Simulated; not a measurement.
# C4H7 radical: a spread of methods and bases, part 2 of 2

Gaussian basis; the settings change from run to run. The steps go on from the part before.

### 8 PBEsol/6-31G*

Options: multiplicity 4, restricted open-shell orbitals, a grid of angular degree 11.

in.yaml

```yaml
crystal:
  periodic: [false, false, false]
  atoms:
    - {symbol: C, position_ang: [-0.334009, 0.671080, -0.857472]}
    - {symbol: C, position_ang: [-0.005248, 0.938761, 0.573783]}
    - {symbol: C, position_ang: [0.284086, -0.577967, 0.730110]}
    - {symbol: C, position_ang: [-0.057879, -0.793173, -0.768343]}
    - {symbol: H, position_ang: [-0.643233, 1.312649, -1.673250]}
    - {symbol: H, position_ang: [-0.827305, 1.322369, 1.191260]}
    - {symbol: H, position_ang: [0.856839, 1.594872, 0.749862]}
    - {symbol: H, position_ang: [-0.382809, -1.093594, 1.421650]}
    - {symbol: H, position_ang: [1.313336, -0.817371, 0.998678]}
    - {symbol: H, position_ang: [0.773131, -1.159591, -1.384652]}
    - {symbol: H, position_ang: [-0.911709, -1.455034, -0.961027]}
basis:
  gaussian: {orbitals: "6-31G*", final_grid: {core_spheres: 5, valence_spheres: 4, degree: 11}}
magnetization: {spin_polarized: false, initial_magnetization: 3}
hamiltonian: {xc: {name: PBEsol}}
output: {forces: true}
```

On the command line:

```
> dft run in.yaml --threads 4 --pin off --events-out ev --progress --plain --max-ram 10444MiB
```

What it wrote:

```text
Functional definition: PBEsol
  name "PBEsol"
  cite "Perdew et al., Phys. Rev. Lett. 100, 136406 (2008) doi:10.1103/PhysRevLett.100.136406"
  cite "Perdew, Burke & Ernzerhof, Phys. Rev. Lett. 77, 3865 (1996) doi:10.1103/PhysRevLett.77.3865"
  parent pbesol
  exchange = pbesol_x
  correlation = pbesol_c
972 factors; their error is unknown
mean field evaluation 1: about -4216.7335 eV, gradient 5.5e1 eV
mean field evaluation 2: about -4201.0410 eV, gradient 9.3e1 eV
mean field evaluation 4: about -4221.7234 eV, gradient 2.7e1 eV
mean field evaluation 8: about -4225.3837 eV, gradient 4.2e0 eV
mean field evaluation 16: about -4225.5504 eV, gradient 1.1e-1 eV
mean field evaluation 32: about -4225.4793 eV, gradient 2.2e-6 eV
mean field evaluation 64: about -4225.4648 eV, gradient 1.4e-1 eV
mean field evaluation 96: about -4225.0935 eV, gradient 2.8e-1 eV
mean field evaluation 128: about -4225.4691 eV, gradient 1.9e-4 eV
mean field evaluation 160: about -4214.3900 eV, gradient 5.1e1 eV
mean field evaluation 192: about -4225.1618 eV, gradient 1.7e-1 eV
mean field -4225.47926662 eV, -155.2834989155 hartree, gradient 1.0e-7 eV, S^2 3.750000; 12 other end points of the search recorded, 0 dependent functions left out
the calculation of the forces begins
reference -4225.47928128 eV, -155.2834994544 hartree; 17, 14 occupied and 57, 60 virtual orbitals, 972 factors
Total energy: -4225.47928128 eV, -155.2834994544 hartree
Atom 0 at    -0.334009     0.671080    -0.857472 Å, force    -0.808617     1.636284    -2.080156 eV/Å
Atom 1 at    -0.005248     0.938761     0.573783 Å, force    -0.395548    -0.446786    -2.271807 eV/Å
Atom 2 at     0.284086    -0.577967     0.730110 Å, force     1.228930    -2.436528     3.096432 eV/Å
Atom 3 at    -0.057879    -0.793173    -0.768343 Å, force    -0.311057     2.325179    -0.124458 eV/Å
Atom 4 at    -0.643233     1.312649    -1.673250 Å, force    -0.117526     0.246911    -0.313967 eV/Å
Atom 5 at    -0.827305     1.322369     1.191260 Å, force    -2.285946    -0.937122     0.822000 eV/Å
Atom 6 at     0.856839     1.594872     0.749862 Å, force     2.464963    -0.176055    -0.455292 eV/Å
Atom 7 at    -0.382809    -1.093594     1.421650 Å, force    -1.363099    -0.297878     0.437911 eV/Å
Atom 8 at     1.313336    -0.817371     0.998678 Å, force     1.377792     0.170745    -0.274532 eV/Å
Atom 9 at     0.773131    -1.159591    -1.384652 Å, force     2.482114     0.390866    -0.015914 eV/Å
Atom 10 at    -0.911709    -1.455034    -0.961027 Å, force    -2.272007    -0.475617     1.179784 eV/Å
Dipole moment:    -0.078177     0.186506    -0.237605 e Å
```

Wall time 7.5 s (4 threads of Arm Neoverse V1, shared host).

Largest force 4.127 eV/Å, dipole 1.50 D.

### 9 BLYP/def2-TZVP

Options: atoms shaken by 0.15 Å, density fitting with def2-universal-jkfit, high accuracy.

in.yaml

```yaml
crystal:
  periodic: [false, false, false]
  atoms:
    - {symbol: C, position_ang: [-0.069072, 0.901565, -0.518017]}
    - {symbol: C, position_ang: [0.088018, 1.072595, 0.571513]}
    - {symbol: C, position_ang: [0.364370, -0.824640, 1.024381]}
    - {symbol: C, position_ang: [-0.154137, -0.895230, -0.668641]}
    - {symbol: H, position_ang: [-0.416838, 1.430991, -1.697115]}
    - {symbol: H, position_ang: [-0.738097, 1.397953, 1.300740]}
    - {symbol: H, position_ang: [1.022794, 1.483305, 0.700178]}
    - {symbol: H, position_ang: [-0.206025, -0.994239, 1.402715]}
    - {symbol: H, position_ang: [1.237520, -0.891628, 0.899961]}
    - {symbol: H, position_ang: [0.692766, -1.298469, -1.297948]}
    - {symbol: H, position_ang: [-0.922154, -1.255941, -0.831571]}
basis:
  gaussian: {orbitals: def2-TZVP, fitting: {mean_field: def2-universal-jkfit}}
magnetization: {spin_polarized: true, initial_magnetization: 1}
hamiltonian: {xc: {name: BLYP}}
accuracy: high
output: {forces: true}
```

The command is unchanged.

What it wrote:

```text
Functional definition: BLYP
  name "BLYP"
  cite "Becke, Phys. Rev. A 38, 3098 (1988) doi:10.1103/PhysRevA.38.3098"
  cite "Lee, Yang & Parr, Phys. Rev. B 37, 785 (1988) doi:10.1103/PhysRevB.37.785"
  parameter beta = 0.0042
  parameter a = 0.04918
  parameter b = 0.132
  parameter c = 0.2533
  parameter d = 0.349
  exchange = b88_x(beta = beta)
  correlation = lyp_c(a = a, b = b, c = c, d = d)
426 factors; integrals over basis functions are off by at most 5.8e-1 eV
mean field evaluation 1: about -4216.2480 eV, gradient 7.3e1 eV
mean field evaluation 2: about -4110.7487 eV, gradient 1.4e2 eV
mean field evaluation 4: about -4233.1014 eV, gradient 4.2e1 eV
mean field evaluation 8: about -4243.1938 eV, gradient 8.9e-1 eV
mean field evaluation 16: about -4243.1990 eV, gradient 2.7e-3 eV
mean field -4243.19903513 eV, -155.9346883973 hartree, gradient 4.3e-8 eV, S^2 0.757001; 0 other end points of the search recorded, 0 dependent functions left out
the calculation of the forces begins
reference -4243.19909401 eV, -155.9346905612 hartree; 16, 15 occupied and 150, 151 virtual orbitals, 426 factors
Total energy: -4243.19909401 eV, -155.9346905612 hartree
Atom 0 at    -0.069072     0.901565    -0.518017 Å, force    -6.573672    -8.687249   -32.939213 eV/Å
Atom 1 at     0.088018     1.072595     0.571513 Å, force     2.297444     1.727647    27.387901 eV/Å
Atom 2 at     0.364370    -0.824640     1.024381 Å, force    22.463183    15.175185   -27.247613 eV/Å
Atom 3 at    -0.154137    -0.895230    -0.668641 Å, force    15.007333     8.927958     3.676246 eV/Å
Atom 4 at    -0.416838     1.430991    -1.697115 Å, force     1.118810    -0.529821     3.644474 eV/Å
Atom 5 at    -0.738097     1.397953     1.300740 Å, force     0.687705     0.210695     0.100623 eV/Å
Atom 6 at     1.022794     1.483305     0.700178 Å, force     2.634190     2.162567     2.105623 eV/Å
Atom 7 at    -0.206025    -0.994239     1.402715 Å, force   -35.349592   -11.569379    25.556498 eV/Å
Atom 8 at     1.237520    -0.891628     0.899961 Å, force    12.118850    -1.596308    -0.034875 eV/Å
Atom 9 at     0.692766    -1.298469    -1.297948 Å, force    -0.871596     0.345440     0.447892 eV/Å
Atom 10 at    -0.922154    -1.255941    -0.831571 Å, force   -13.532654    -6.166734    -2.697556 eV/Å
Dipole moment:     0.027161    -0.079768     0.067335 e Å
```

It took 4.9 s on 4 threads of Arm Neoverse V1, shared host.

Largest force 45.128 eV/Å, dipole 0.52 D, ⟨S²⟩ 0.757.

### 10 CAM-B3LYP/aug-cc-pVTZ

Options: restricted open-shell orbitals.

in.yaml

```yaml
crystal:
  periodic: [false, false, false]
  atoms:
    - {symbol: C, position_ang: [-0.334009, 0.671080, -0.857472]}
    - {symbol: C, position_ang: [-0.005248, 0.938761, 0.573783]}
    - {symbol: C, position_ang: [0.284086, -0.577967, 0.730110]}
    - {symbol: C, position_ang: [-0.057879, -0.793173, -0.768343]}
    - {symbol: H, position_ang: [-0.643233, 1.312649, -1.673250]}
    - {symbol: H, position_ang: [-0.827305, 1.322369, 1.191260]}
    - {symbol: H, position_ang: [0.856839, 1.594872, 0.749862]}
    - {symbol: H, position_ang: [-0.382809, -1.093594, 1.421650]}
    - {symbol: H, position_ang: [1.313336, -0.817371, 0.998678]}
    - {symbol: H, position_ang: [0.773131, -1.159591, -1.384652]}
    - {symbol: H, position_ang: [-0.911709, -1.455034, -0.961027]}
basis:
  gaussian: {orbitals: aug-cc-pVTZ}
magnetization: {spin_polarized: false, initial_magnetization: 1}
hamiltonian: {xc: {name: CAM-B3LYP}}
output: {forces: true}
```

The command is unchanged.

What it wrote:

```text
Functional definition: CAM-B3LYP
  name "CAM-B3LYP"
  cite "Yanai, Tew & Handy, Chem. Phys. Lett. 393, 51 (2004) doi:10.1016/j.cplett.2004.06.011"
  cite "Iikura, Tsuneda, Yanai & Hirao, J. Chem. Phys. 115, 3540 (2001) doi:10.1063/1.1383587"
  cite "Becke, Phys. Rev. A 38, 3098 (1988) doi:10.1103/PhysRevA.38.3098"
  cite "Lee, Yang & Parr, Phys. Rev. B 37, 785 (1988) doi:10.1103/PhysRevB.37.785"
  cite "Vosko, Wilk & Nusair, Can. J. Phys. 58, 1200 (1980) doi:10.1139/p80-159"
  parameter alpha = 0.19
  parameter beta = 0.46
  parameter omega = 0.33/bohr
  parameter ac = 0.81
  # Exact exchange under (alpha + beta erf(omega r))/r, Becke's under what is left of 1/r.
  exchange = (1 - alpha - beta)*b88_x + beta*b88_x_sr(omega) + alpha*exact_x + beta*exact_x_lr(omega)
  correlation = (1 - ac)*vwn5_c + ac*lyp_c
1236 factors; their error is unknown
568 factors; integrals over basis functions are off by at most 2.0e-5 eV
mean field evaluation 1: about -4250.2938 eV, gradient 5.9e1 eV
mean field evaluation 2: about -4238.2453 eV, gradient 7.7e1 eV
mean field evaluation 4: about -4258.5941 eV, gradient 4.1e0 eV
mean field evaluation 8: about -4258.6529 eV, gradient 8.7e-2 eV
mean field evaluation 16: about -4258.6216 eV, gradient 8.8e-5 eV
mean field -4258.62157794 eV, -156.5014563920 hartree, gradient 8.8e-5 eV, S^2 0.750000; 0 other end points of the search recorded, 0 dependent functions left out
the calculation of the forces begins
reference -4258.62173185 eV, -156.5014620480 hartree; 16, 15 occupied and 329, 330 virtual orbitals, 1236 factors
Total energy: -4258.62173185 eV, -156.5014620480 hartree
Atom 0 at    -0.334009     0.671080    -0.857472 Å, force    -0.057462     0.118274    -0.150367 eV/Å
Atom 1 at    -0.005248     0.938761     0.573783 Å, force     0.008346     0.166038     0.118278 eV/Å
Atom 2 at     0.284086    -0.577967     0.730110 Å, force     0.057384    -0.130541     0.166192 eV/Å
Atom 3 at    -0.057879    -0.793173    -0.768343 Å, force    -0.001543    -0.156111    -0.131350 eV/Å
Atom 4 at    -0.643233     1.312649    -1.673250 Å, force     0.036119    -0.077703     0.098844 eV/Å
Atom 5 at    -0.827305     1.322369     1.191260 Å, force     0.082590    -0.047388    -0.072709 eV/Å
Atom 6 at     0.856839     1.594872     0.749862 Å, force    -0.090482    -0.074533    -0.026647 eV/Å
Atom 7 at    -0.382809    -1.093594     1.421650 Å, force     0.067094     0.050838    -0.068246 eV/Å
Atom 8 at     1.313336    -0.817371     0.998678 Å, force    -0.101768     0.024321    -0.027358 eV/Å
Atom 9 at     0.773131    -1.159591    -1.384652 Å, force    -0.086732     0.047761     0.068120 eV/Å
Atom 10 at    -0.911709    -1.455034    -0.961027 Å, force     0.086453     0.079044     0.025243 eV/Å
Dipole moment:     0.015783    -0.025891     0.032792 e Å
```

It took 12 s on 4 threads of Arm Neoverse V1, shared host; peak memory 1.6 GiB.

Largest force 0.219 eV/Å, dipole 0.21 D.

### 11 The runs in one table

| level | charge | multiplicity | geometry | functions | energy (eV) | time |
| --- | --- | --- | --- | --- | --- | --- |
| wB97/cc-pVTZ-DK | 0 | 2 | relaxed | 218 | -4262.027 | 2.7 s |
| RPA/6-31++G** | 0 | 2 | shaken | 118 | -4253.594 | 14 s |
| rPW86-PBE/STO-3G | 1 | 1 | relaxed | 27 | -4211.666 | 1.6 s |
| RPBE/def2-SVP | 0 | 2 | relaxed | 91 | -4258.074 | 1.2 s |
| r2SCAN/def2-TZVPP | 0 | 2 | shaken | 222 | -4254.185 | 6 s |
| B2GP-PLYP/cc-pVTZ-DK | 0 | 2 | relaxed | 218 | -4257.773 | 65 s |
| PBEsol/6-31G* | 0 | 4 | relaxed | 74 | -4225.479 | 7.5 s |
| BLYP/def2-TZVP | 0 | 2 | shaken | 166 | -4243.199 | 4.9 s |
| CAM-B3LYP/aug-cc-pVTZ | 0 | 2 | relaxed | 345 | -4258.622 | 12 s |

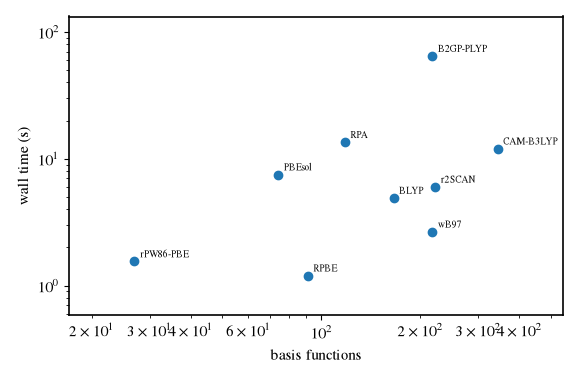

Wall time against the number of basis functions (shared host).

### 12 What came out

What follows sums up all 2 parts.

```
                                         quantity                       value
                                             runs                           9
                                         quickest        RPBE/def2-SVP, 1.2 s
                                          slowest  B2GP-PLYP/cc-pVTZ-DK, 65 s
spread of total energies, same state and geometry                      4.3 eV
                  dipole, same state and geometry              0.18 to 0.21 D
```

**Reading.** B2GP-PLYP/cc-pVTZ-DK took 54 times as long as RPBE/def2-SVP. The jobs differ in tasks and options as well as level. Total energies at one charge and spin differ by 4 eV between levels, so only differences within one level mean anything. At the PBE0-D4/def2-TZVP geometry and in the same state, runs without warnings or point charges leave forces up to 0.64 eV/Å (RPBE/def2-SVP), against 45.1 eV/Å where the atoms were moved.
